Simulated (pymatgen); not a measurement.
# Reading strain from powder lines: TiSe

TiSe in the trigonal space group R3̄m, with a = 3.590 Å and c = 38.588 Å (computed by DFT). Kinematic patterns for Cu Kα₁ radiation (1.5406 Å), computed for this cell and for copies with all axes scaled by −1.0 % and +2.0 %.

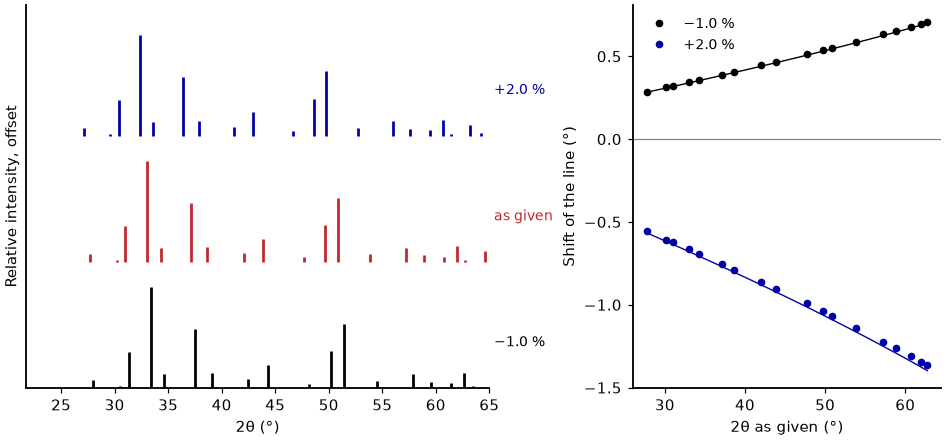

When every axis grows by 2.0 %, (0 0 12) at 27.72° moves by −0.55° and (208) at 62.75° by −1.37°. Differentiating Bragg's law gives Δ(2θ) = −2 tan θ · Δd/d (the curves on the right), so the same strain shifts lines at high angles most. That's why lattice constants are best taken from them. The run says nothing on whether this crystal structure is the stable one.

Run times and hardware (pymatgen, X-ray powder pattern, TiSe): 3 runs, 1.2 s each, on 1 thread of Arm Neoverse V2, shared host.
